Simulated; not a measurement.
# C2H2AlCl: trial inputs and their diagnosis

Aim: try 3 inputs for C2H2AlCl as typed, read how each ends, and find what has to change.

Program: an electronic-structure code, Gaussian basis. Level of theory: the settings change from run to run. These are calculated values, not measurements.

### Step 1. The relaxed structure

The structure was relaxed beforehand with PBE0-D4 in a triple-zeta def2 set.

SMILES `[Cl][Al]1[CH]=[CH]1`, 6 atoms, charge 0, spin multiplicity 1.

Atoms are counted from 1 here; the program's logs count them from 0.

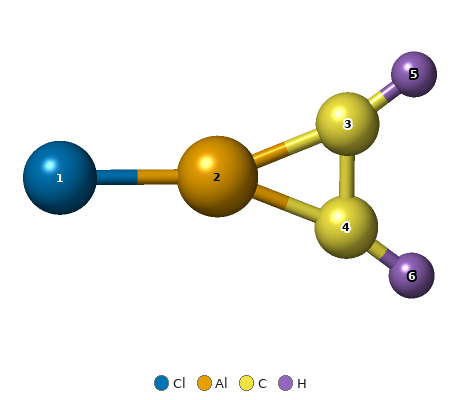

The geometry (chlorine blue, aluminium amber, carbon yellow, hydrogen purple); atoms are numbered from 1 in the order of the file.

Geometry (Å):

```
Cl   -1.44735   -2.63584    0.96012
Al   -0.49140   -0.91032    0.32399
C     0.75329    0.12882   -0.54305
C    -0.16306    0.88988    0.14426
H     1.59124    0.48739   -1.13835
H    -0.20061    1.97606    0.20694
```

### Step 2. Try 1

Contents of in.yaml:

```yaml
crystal:
  periodic: [false, false, false]
  atoms:
    - {symbol: Cl, position_ang: [-1.447354, -2.635838, 0.960116]}
    - {symbol: Al, position_ang: [-0.491402, -0.910316, 0.323989]}
    - {symbol: C, position_ang: [0.753287, 0.128824, -0.543046]}
    - {symbol: C, position_ang: [-0.163060, 0.889878, 0.144257]}
    - {symbol: H, position_ang: [1.591241, 0.487393, -1.138353]}
    - {symbol: H, position_ang: [-0.200611, 1.976059, 0.206938]}
basis:
  gaussian: {orbitals: ANO-RCC-VTZP}
magnetization: {spin_polarized: true, initial_magnetization: 3}
hamiltonian: {xc: {name: SVWN5}}
output: {forces: true}
```

On the command line:

```sh
$ dft run in.yaml --threads 2 --pin off --events-out ev --progress --plain --max-ram 4352MiB
```

The log of the run:

```text
Error: a molecule whose nuclei and cores have a total charge of 44 cannot have a net charge of 0 together with 3 unpaired electrons
```

Run time: 0.05 s. Hardware: 2 threads of Arm Neoverse V1, shared host.

What is wrong: Refused before any calculation. The number of unpaired electrons doesn't fit the electron count. To mend it, make charge and initial_magnetization agree: an even electron count takes an even number of unpaired electrons.

### Step 3. Try 2

Contents of in.yaml:

```yaml
crystal:
  periodic: [false, false, false]
  atoms:
    - {symbol: Cl, position_ang: [-1.724802, -2.908874, 1.059025]}
    - {symbol: Al, position_ang: [-0.490799, -0.810401, 0.476624]}
    - {symbol: C, position_ang: [0.719213, 0.242607, -0.321308]}
    - {symbol: C, position_ang: [-0.175515, 0.768087, 0.133582]}
    - {symbol: H, position_ang: [1.632894, 0.691300, -1.439189]}
    - {symbol: H, position_ang: [-0.396836, 1.947449, 0.191171]}
basis:
  gaussian: {orbitals: def2-SVP, final_grid: {core_spheres: 20, valence_spheres: 16, degree: 47}}
total_charge: 1
magnetization: {spin_polarized: true, initial_magnetization: 1}
hamiltonian: {xc: {name: TPSS}}
```

Same command.

The log of the run:

```text
Error: YAML parse error: error: line 14 column 19: hamiltonian.xc: no functional is named "TPSS"; the names, which are not case-sensitive, are SVWN5, SPW92, PBE, PBE0, PBEsol, revPBE, revPBE0, RPBE, rPW86-PBE, HSE06, wPBEh, LC-wPBE, HISS, HF, BLYP, B3LYP, B3LYP5, BHLYP, CAM-B3LYP, r2SCAN, r2SCANh, r2SCAN0, r2SCAN50, B97, wB97, wB97X, wB97X-V, B97M-V, wB97M-V, B2PLYP, B2GP-PLYP, PBE0-DH, PBE-QIDH
  --> <input>:14:19
   |
12 | total_charge: 1
13 | magnetization: {spin_polarized: true, initial_magnetization: 1}
14 | hamiltonian: {xc: {name: TPSS}}
   |                   ^ hamiltonian.xc: no functional is named "TPSS"; the names, which are not case-sensitive, are SVWN5, SPW92, PBE, PBE0, PBEsol, revPBE, revPBE0, RPBE, rPW86-PBE, HSE06, wPBEh, LC-wPBE, HISS, HF, BLYP, B3LYP, B3LYP5, BHLYP, CAM-B3LYP, r2SCAN, r2SCANh, r2SCAN0, r2SCAN50, B97, wB97, wB97X, wB97X-V, B97M-V, wB97M-V, B2PLYP, B2GP-PLYP, PBE0-DH, PBE-QIDH
```

Wall time 0.05 s (2 threads of Arm Neoverse V1, shared host).

**Diagnosis.** Refused before any calculation. The method's name isn't one that the program takes here. It also asks for charge 1 and multiplicity 2, another species or state than the molecule above. Its coordinates are also moved off the relaxed structure. Fix: name a functional that the program knows, and set charge and spin to those of the species named.

### Step 4. Try 3

Contents of in.yaml:

```yaml
crystal:
  periodic: [false, false, false]
  atoms:
    - {symbol: Cl, position_ang: [-1.447354, -2.635838, 0.960116]}
    - {symbol: Al, position_ang: [-0.491402, -0.910316, 0.323989]}
    - {symbol: C, position_ang: [0.753287, 0.128824, -0.543046]}
    - {symbol: C, position_ang: [-0.163060, 0.889878, 0.144257]}
    - {symbol: H, position_ang: [1.591241, 0.487393, -1.138353]}
    - {symbol: H, position_ang: [-0.200611, 1.976059, 0.206938]}
basis:
  gaussian: {orbitals: aug-cc-pVTZ}
hamiltonian: {xc: {name: HF}}
correlation: {method: mp2, frozen_orbitals: {Cl: 9}}
output: {forces: true}
```

Launched as before.

The log of the run:

```text
Functional definition: HF
  name "HF"
  cite "Fock, Z. Phys. 61, 126 (1930) doi:10.1007/BF01340294"
  parent pbe
  exchange = exact_x
  correlation = 0
Error: "frozen_orbitals" has no count for Al
```

Run time: 0.05 s. Hardware: 2 threads of Arm Neoverse V1, shared host.

Diagnosis: Refused before any calculation. Frozen orbitals are typed for one element alone, and the program wants a count for each. Fix: leave frozen_orbitals out, or give every element a count that its core really has.

### Step 5. Summary

```csv
try,level,ended,cause,time
1,SVWN5/ANO-RCC-VTZP,refused,the number of unpaired electrons doesn't fit the electron count,0.05 s
2,TPSS/def2-SVP,refused,the method's name isn't one that the program takes here,0.05 s
3,MP2/aug-cc-pVTZ,refused,"frozen orbitals are typed for one element alone, and the program wants a count for each",0.05 s
```

3 refused. A refusal costs next to no computing time.
